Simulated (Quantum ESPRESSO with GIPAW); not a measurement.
# Assigning the 17O lines of SrZrO3

The values are calculated: DFT, PBEsol, plane-wave PAW (pslibrary 1.0.0 recipes), scalar-relativistic, GIPAW shieldings (Quantum ESPRESSO with GIPAW, a patched development version). Shieldings are without the macroscopic shape term, which is common to all sites.

```cif
data_structure
_symmetry_space_group_name_H-M 'P 1'
_symmetry_Int_Tables_number 1
_cell_length_a 5.8440
_cell_length_b 5.8440
_cell_length_c 5.8440
_cell_angle_alpha 120.840
_cell_angle_beta 120.840
_cell_angle_gamma 88.551
_cell_volume 139.29
loop_
_atom_site_label
_atom_site_type_symbol
_atom_site_fract_x
_atom_site_fract_y
_atom_site_fract_z
_atom_site_occupancy
Zr1 Zr 0.50000 0.50000 0.00000 1
Zr2 Zr 0.00000 0.00000 0.00000 1
Sr3 Sr 0.25000 0.75000 0.50000 1
Sr4 Sr 0.75000 0.25000 0.50000 1
O5 O 0.75000 0.75000 0.00000 1
O6 O 0.25000 0.25000 0.00000 1
O7 O 0.80823 0.30823 0.11646 1
O8 O 0.30823 0.19177 0.50000 1
O9 O 0.69177 0.80823 0.50000 1
O10 O 0.19177 0.69177 0.88354 1
```

The cell is a computed entry of the Materials Project; it need not be the form that is stable at ambient conditions.

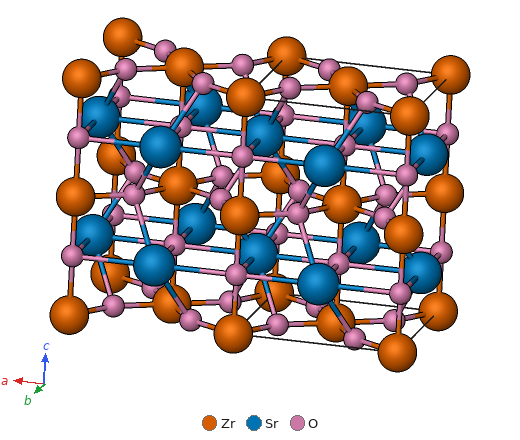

The structure (zirconium orange, strontium blue, oxygen pink). 2×1×1 conventional cells are drawn. Some periodic images of atoms are drawn too.

The O sites:

```
site  atom no.  atoms in cell  site symmetry     surroundings     bonds (Å)
O(1)         5              2            422  bound to Zr2Sr4  2.09 to 2.88
O(2)         7              4            m2m  bound to Zr2Sr4  2.09 to 3.27
```

The lines, in order of position:

```
line  σ_iso (ppm)  relative area  span (ppm)  skew
   A       -130.7              1       289.3  1.00
   B       -148.7              2       310.9  0.87
```

**Question.** Which site gives which line?

The calculated assignment is A is O(1) (bound to Zr2Sr4); B is O(2) (bound to Zr2Sr4). The areas settle A and B, whose multiplicities are unique. O(1) lies on an axis of order three or more, which demands an axial or isotropic tensor.

Measured cost of this study's runs, whether or not they are used above (PBEsol, SrZrO3, 10 atoms, k-mesh 5×5×5, cutoff 55 Ry), all on 4 MPI ranks of Arm Neoverse V2, shared host:

| program | run | wall time |
| --- | --- | --- |
| Quantum ESPRESSO's pw.x | SCF | 3.4 min |
| Quantum ESPRESSO's gipaw.x | NMR shieldings | 21 min |

Each time is that of one step. Some steps read the files of earlier runs, which need not all be listed here.

[Banner, clock, file and message-heading lines were taken out of the pw.x and gipaw.x logs.]

[Logs are printed without paths, hosts, clocks, repeated set-up lines and the standing remarks that a program may print on its own settings, such as how far it seeks lower states.]

[Hosts, paths, dates, database ids (printed as entryN), source tags and the programs' standing remarks are cut or masked in the printed files.]

[This study's Quantum ESPRESSO runs used a patched development version (8.0dev).]
